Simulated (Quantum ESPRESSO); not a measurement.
## Nd2O3: which magnetic order is lowest

Does Nd2O3 prefer parallel or opposed moments, or none?

Program: Quantum ESPRESSO 7.5. Level of theory: PBE with U = 3.6 eV on Nd f (atomic projectors); plane waves with SSSP 1.3 efficiency PBE potentials, no spin-orbit coupling. Results are calculated unless marked as measured.

### 1. Set-up

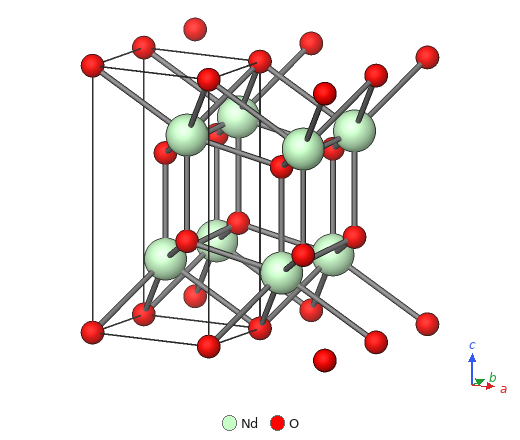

The starting structure, seen slightly off an axis (neodymium light green, oxygen red). 2×2×1 cells are drawn. Bonds to atoms that aren't drawn are left out. Some periodic images of atoms are drawn too.

The cell comes from Materials Project 2023-11-01, a database of computed structures, and need not be the stable phase.

### 2. Run 1 (ferro ++)

The signs are those of the starting moments on the seeded atoms, the atoms that are given a moment.

pw.in reads:

```
&CONTROL
  calculation = 'scf'
  prefix = 'pwscf'
  outdir = './tmp'
  pseudo_dir = './pseudo'
  disk_io = 'nowf'
/
&SYSTEM
  ibrav = 0
  nat = 5
  ntyp = 2
  ecutwfc = 55
  ecutrho = 440
  nbnd = 35
  occupations = 'smearing'
  smearing = 'fd'
  degauss = 0.00734986
  nspin = 2
  starting_magnetization(1) = 0.2143
  starting_magnetization(2) = 0
/
&ELECTRONS
  conv_thr = 1d-08
  electron_maxstep = 150
  mixing_beta = 0.3
/
ATOMIC_SPECIES
Nd    144.2420 Nd.paw.z_14.atompaw.wentzcovitch.v1.2.upf
O      15.9990 O.pbe-n-kjpaw_psl.0.1.UPF
CELL_PARAMETERS angstrom
   3.8471623259    0.0000000000    0.0000000000
  -1.9235811630    3.3317403067    0.0000000000
   0.0000000000    0.0000000000    6.0204154300
ATOMIC_POSITIONS crystal
Nd      0.6666666700    0.3333333300    0.7521399400
Nd      0.3333333300    0.6666666700    0.2478600600
O       0.6666666700    0.3333333300    0.3548371600
O       0.3333333300    0.6666666700    0.6451628400
O       0.0000000000    0.0000000000    0.0000000000
K_POINTS automatic
6 6 6 0 0 0
HUBBARD {atomic}
U Nd-4f 3.6000
```

Launch:

```
> OMP_NUM_THREADS=1 mpirun -n 4 pw.x -nk 4 -in pw.in > pw.out
```

Log:

```text
Program PWSCF v.7.5 starts

     file Nd.paw.z_14.atompaw.wentzcovitch.v1.2.upf: wavefunction(s)  6S 0P 5D 0D 0F renormalized
     file O.pbe-n-kjpaw_psl.0.1.UPF: wavefunction(s)  2P renormalized
     Message from routine setup:
     using ibrav=0 with symmetry is DISCOURAGED, use correct ibrav instead

     K-points division:     npool     =       4
     Subspace diagonalization in iterative solution of the eigenvalue problem:

     G-vector sticks info
     --------------------
     sticks:   dense  smooth     PW     G-vecs:    dense   smooth      PW
     Sum        1615     805    241                81177    28721    4661

     Using Slab Decomposition

     bravais-lattice index     =            0
     lattice parameter (alat)  =       7.2701  a.u.
     unit-cell volume          =     520.7565 (a.u.)^3
     number of atoms/cell      =            5
     number of atomic types    =            2
     number of electrons       =        46.00
     number of Kohn-Sham states=           35
     kinetic-energy cutoff     =      55.0000  Ry
     charge density cutoff     =     440.0000  Ry
     scf convergence threshold =      1.0E-08
     mixing beta               =       0.3000
     number of iterations used =            8  plain     mixing
     Exchange-correlation= SLA  PW   PBX  PBC
                           (   1   4   3   4   0   0   0)
     Hubbard projectors: atomic
     Hubbard parameters of DFT+U (Dudarev formulation) in eV:
     U(Nd-4f) =  3.6000

     Internal variables: lda_plus_u =T, lda_plus_u_kind = 0

     Internal variables: orbital_resolved =F, hub_pot_fix =F, apply_U = F

     celldm(1)=   7.270083  celldm(2)=   0.000000  celldm(3)=   0.000000
     celldm(4)=   0.000000  celldm(5)=   0.000000  celldm(6)=   0.000000

     crystal axes: (cart. coord. in units of alat)
               a(1) = (   1.000000   0.000000   0.000000 )
               a(2) = (  -0.500000   0.866025   0.000000 )
               a(3) = (   0.000000   0.000000   1.564898 )

     reciprocal axes: (cart. coord. in units 2 pi/alat)
               b(1) = (  1.000000  0.577350 -0.000000 )
               b(2) = (  0.000000  1.154701  0.000000 )
               b(3) = (  0.000000 -0.000000  0.639019 )

     PseudoPot. # 1 for Nd read from file:
     Nd.paw.z_14.atompaw.wentzcovitch.v1.2.upf
     Pseudo is Projector augmented-wave + core cor, Zval = 14.0
     Generated using ATOMPAW code
     Shape of augmentation charge: BESSEL
     Using radial grid of 1105 points,  8 beta functions with:
                l(1) =   0
                l(2) =   0
                l(3) =   1
                l(4) =   1
                l(5) =   2
                l(6) =   2
                l(7) =   3
                l(8) =   3
     Q(r) pseudized with 0 coefficients

     PseudoPot. # 2 for O  read from file:
     O.pbe-n-kjpaw_psl.0.1.UPF
     Pseudo is Projector augmented-wave + core cor, Zval =  6.0
     Generated using "atomic" code by A. Dal Corso  v.5.0.99 svn rev. 10869
     Shape of augmentation charge: BESSEL
     Using radial grid of 1095 points,  4 beta functions with:
                l(1) =   0
                l(2) =   0
                l(3) =   1
                l(4) =   1
     Q(r) pseudized with 0 coefficients

     atomic species   valence    mass     pseudopotential
     Nd               14.00   144.24200     Nd( 1.00)
     O                 6.00    15.99900     O ( 1.00)

     Starting magnetic structure
     atomic species   magnetization
     Nd              0.214
     O               0.000

     12 Sym. Ops., with inversion, found

   Cartesian axes

     site n.     atom                  positions (alat units)
         1        Nd     tau(   1) = (   0.5000000   0.2886751   1.1770221  )
         2        Nd     tau(   2) = (  -0.0000000   0.5773503   0.3878756  )
         3        O      tau(   3) = (   0.5000000   0.2886751   0.5552839  )
         4        O      tau(   4) = (  -0.0000000   0.5773503   1.0096138  )
         5        O      tau(   5) = (   0.0000000   0.0000000   0.0000000  )

     number of k points=    34  Fermi-Dirac smearing, width (Ry)=  0.0073
                       cart. coord. in units 2pi/alat
        k(    1) = (   0.0000000   0.0000000   0.0000000), wk =   0.0046296
        k(    2) = (   0.0000000   0.0000000   0.1065032), wk =   0.0092593
        k(    3) = (   0.0000000   0.0000000   0.2130065), wk =   0.0092593
        k(    4) = (   0.0000000   0.0000000  -0.3195097), wk =   0.0046296
        k(    5) = (   0.0000000   0.1924501   0.0000000), wk =   0.0277778
        [... 29 further k-points ...]

     Dense  grid:    81177 G-vectors     FFT dimensions: (  50,  50,  75)

     Smooth grid:    28721 G-vectors     FFT dimensions: (  36,  36,  54)

     Generating pointlists ...
     new r_m :   0.2480 (alat units)  1.8027 (a.u.) for type    1
     new r_m :   0.2480 (alat units)  1.8027 (a.u.) for type    2

     Initial potential from superposition of free atoms

     starting charge      45.9876, renormalised to      46.0000

     STARTING HUBBARD OCCUPATIONS:

     =================== HUBBARD OCCUPATIONS ===================
     ------------------------ ATOM    1 ------------------------
     Tr[ns(  1)] (up, down, total) =   3.00000  0.00000  3.00000
     Atomic magnetic moment for atom   1 =   3.00000
     [... lines left out ...]
     ------------------------ ATOM    2 ------------------------
     Tr[ns(  2)] (up, down, total) =   3.00000  0.00000  3.00000
     Atomic magnetic moment for atom   2 =   3.00000
     [... lines left out ...]
     Number of occupied Hubbard levels =    6.0000

     Atomic wfc used for Hubbard projectors are NOT orthogonalized

     Starting wfcs are   76 randomized atomic wfcs
     Checking if some PAW data can be deallocated...

     Self-consistent Calculation

     iteration #  1     ecut=    55.00 Ry     beta= 0.30
     Davidson diagonalization with overlap
     ethr =  1.00E-02,  avg # of iterations =  1.9

     =================== HUBBARD OCCUPATIONS ===================
     ------------------------ ATOM    1 ------------------------
     Tr[ns(  1)] (up, down, total) =   3.02883  0.07250  3.10133
     Atomic magnetic moment for atom   1 =   2.95633
     [... lines left out ...]
     ------------------------ ATOM    2 ------------------------
     Tr[ns(  2)] (up, down, total) =   3.02883  0.07250  3.10133
     Atomic magnetic moment for atom   2 =   2.95633
     [... lines left out ...]
     Number of occupied Hubbard levels =    6.2027

     total energy              =   -1199.57912104 Ry
     estimated scf accuracy    <       1.80058475 Ry

     total magnetization       =     6.00 Bohr mag/cell
     absolute magnetization    =     6.30 Bohr mag/cell

     iteration #  2     ecut=    55.00 Ry     beta= 0.30
     Davidson diagonalization with overlap
     ethr =  3.91E-03,  avg # of iterations =  2.0

     total energy              =   -1199.98157333 Ry
     estimated scf accuracy    <       0.34538846 Ry

     total magnetization       =     6.00 Bohr mag/cell
     absolute magnetization    =     7.19 Bohr mag/cell

     iteration #  3     ecut=    55.00 Ry     beta= 0.30
     Davidson diagonalization with overlap
     ethr =  7.51E-04,  avg # of iterations =  1.6

     total energy              =   -1200.08274435 Ry
     estimated scf accuracy    <       0.17744146 Ry

     total magnetization       =     6.00 Bohr mag/cell
     absolute magnetization    =     6.66 Bohr mag/cell

     [... further iterations left out ...]

     iteration # 42     ecut=    55.00 Ry     beta= 0.30
     Davidson diagonalization with overlap
     ethr =  5.82E-10,  avg # of iterations =  4.3

     total energy              =   -1200.27874035 Ry
     estimated scf accuracy    <       0.00000027 Ry

     total magnetization       =     6.00 Bohr mag/cell
     absolute magnetization    =     6.37 Bohr mag/cell

     iteration # 43     ecut=    55.00 Ry     beta= 0.30
     Davidson diagonalization with overlap
     ethr =  5.82E-10,  avg # of iterations =  2.2

     total energy              =   -1200.27874058 Ry
     estimated scf accuracy    <       0.00000004 Ry

     total magnetization       =     6.00 Bohr mag/cell
     absolute magnetization    =     6.37 Bohr mag/cell

     iteration # 44     ecut=    55.00 Ry     beta= 0.30
     Davidson diagonalization with overlap
     ethr =  7.91E-11,  avg # of iterations =  4.6

     total energy              =   -1200.27874060 Ry
     estimated scf accuracy    <       0.00000002 Ry

     total magnetization       =     6.00 Bohr mag/cell
     absolute magnetization    =     6.37 Bohr mag/cell

     iteration # 45     ecut=    55.00 Ry     beta= 0.30
     Davidson diagonalization with overlap
     ethr =  3.57E-11,  avg # of iterations =  4.4

     Magnetic moment per site  (integrated on atomic sphere of radius R)
     atom   1 (R=0.248)  charge=  9.3894  magn=  2.8967
     atom   2 (R=0.248)  charge=  9.3894  magn=  2.8967
     atom   3 (R=0.248)  charge=  6.1866  magn= -0.0562
     atom   4 (R=0.248)  charge=  6.1866  magn= -0.0562
     atom   5 (R=0.248)  charge=  6.0134  magn= -0.0652

     End of self-consistent calculation

     =================== HUBBARD OCCUPATIONS ===================
     ------------------------ ATOM    1 ------------------------
     Tr[ns(  1)] (up, down, total) =   3.15480  0.11748  3.27227
     Atomic magnetic moment for atom   1 =   3.03732
     [... lines left out ...]
     ------------------------ ATOM    2 ------------------------
     Tr[ns(  2)] (up, down, total) =   3.15480  0.11748  3.27227
     Atomic magnetic moment for atom   2 =   3.03732
     [... lines left out ...]
     Number of occupied Hubbard levels =    6.5445

     [... lines left out ...]
     the Fermi energy is    12.1347 ev

!    total energy              =   -1200.27874069 Ry
     total all-electron energy =     -1526.819418 Ry
     estimated scf accuracy    <          5.0E-09 Ry
     smearing contrib. (-TS)   =      -0.01730081 Ry
     internal energy E=F+TS    =   -1200.26143988 Ry

     The total energy is F=E-TS. E is the sum of the following terms:
     one-electron contribution =     -49.67336084 Ry
     hartree contribution      =      65.02827437 Ry
     xc contribution           =     -50.87623666 Ry
     ewald contribution        =    -276.93813444 Ry
     Hubbard energy            =       0.18823982 Ry
     one-center paw contrib.   =    -887.99022213 Ry

     total magnetization       =     6.00 Bohr mag/cell
     absolute magnetization    =     6.37 Bohr mag/cell

     convergence has been achieved in  45 iterations

=------------------------------------------------------------------------------=
   JOB DONE.
=------------------------------------------------------------------------------=
```

It took 6 min on 4 MPI ranks of Arm Neoverse V1, shared host; peak memory 1.3 GiB.

Spin moment in the atom's sphere by atom:

```csv
atom,spin moment in the atom's sphere (μB)
Nd1,2.90
Nd2,2.90
O3,-0.06
O4,-0.06
O5,-0.07
```

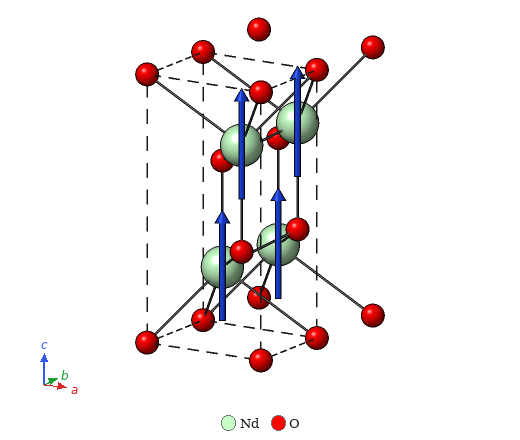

Spin moment in the atom's sphere as arrows, the longest 2.90 μB. Up and down stand for the sign. Arrows give size and sign along the axis of quantisation, drawn up and down the page. Bonds to atoms that aren't drawn are left out. 1×2×1 cells are drawn. Some periodic images of atoms are drawn too.

Numbers from this step:

```yaml
smearing_term_ts: 0.2354 eV
magnetization: 6 μB
absolute_magnetization: 6.37 μB
final_state: ferromagnetic
```

[end of part 1 of 2]

[Logs and program files are shortened in this print: banners, set-up blocks, solver, clock and traceback lines can be left out without a mark of their own.]

[Logs are printed without paths, hosts, clocks, repeated set-up lines and the standing remarks that a program may print on its own settings, such as how far it seeks lower states.]

[Hosts, paths, dates, database ids (printed as entryN), source tags and the programs' standing remarks are cut or masked in the printed files.]

[Where a cell is said to come from a database of computed structures, the database is the Materials Project.]
